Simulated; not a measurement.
## Electronic structure of V$_{2}$H in real space

```
V H
1.0
     4.47527    0.00000   -0.06388
     0.00000    2.98151    0.00000
    -0.49252    0.00000    4.45879
V H
4 2
Cartesian
  0.8465 1.4908 3.2447
  3.0841 0.0000 3.2128
  0.8986 0.0000 1.1821
  3.1363 1.4908 1.1502
  0.0000 1.4908 0.0000
  2.2376 0.0000 -0.0319
```

Space group C2/m; started from the V2H prototype; computed pressure about −5 GPa in this cell; the program warned that a starting moment wasn't kept; spin-polarised, but the moments vanished.

These are results of DFT PBE, scalar-relativistic, plane waves, PAW, not measurements.

In a PAW calculation such maps are meaningful between the atoms, not at the nuclei.

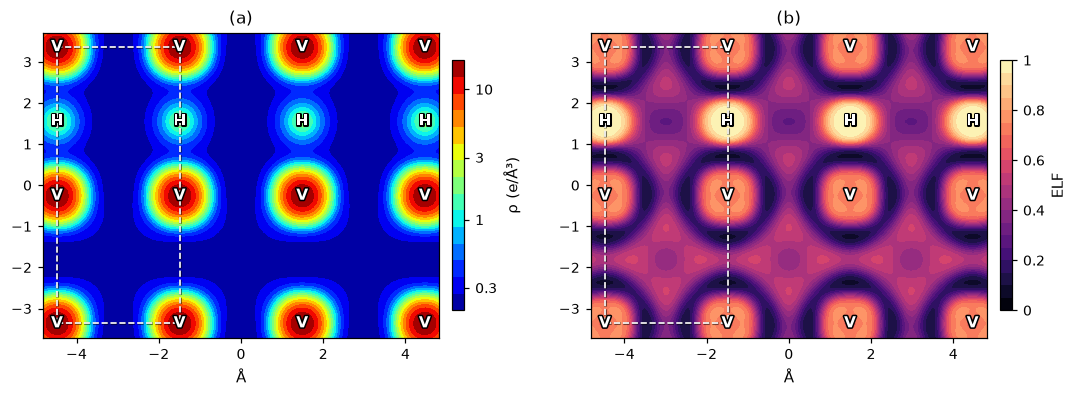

Figure 1. (a) valence pseudo-density; (b) electron localisation function on the (101) plane of the conventional cell.

> Read the bonding off the picture.

The section cuts through V and H sites. V–H (1.81 Å): ρ at the midpoint is about 0.54 e/Å³; the ELF climbs to about 1 towards the hydrogen. Between the atoms the lowest density in this plane is 0.2 e/Å³. The features right at V lie inside the PAW spheres, where the map follows smoothed inner orbitals and isn't to be read closely.

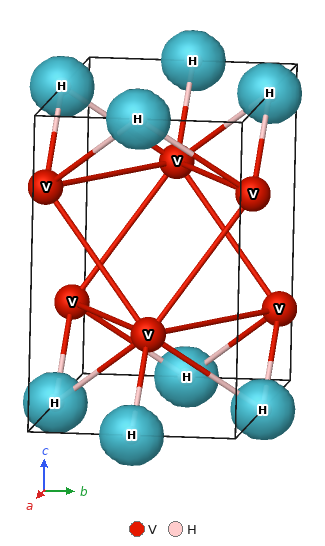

Figure 2. Isosurface of the electron localisation function at 0.9 (cyan), seen slightly off an axis. Only the valence region is drawn (cores and ρ < 0.01 e/Å³ removed). Sticks mark near contacts.

> What do the ELF domains correspond to?

The ELF exceeds this value in two regions around hydrogen nuclei, counted in one cell of 6 atoms. Any copies at cell faces, edges or corners count once. Along the contacts the grid gives the following. V–V (2.55 Å): the ELF is about 0.25 at the midpoint (no localised pair shows between them).

> Metal or insulator at this level of theory?

It is metallic or semimetallic at this level of theory: no gap opens.

Timing: the run behind this (3 atoms in its input, 3 SCF iterations) took 23 s of wall time on 4 threads of Arm Neoverse V1, with a peak memory of 1.3 GiB. Launch command: `dft run input.yaml --threads 4 --pin off --max-ram 9216MiB --backend cpu --events-out ev --progress --plain --runs-dir out`. The host was shared, and the program was a development build.
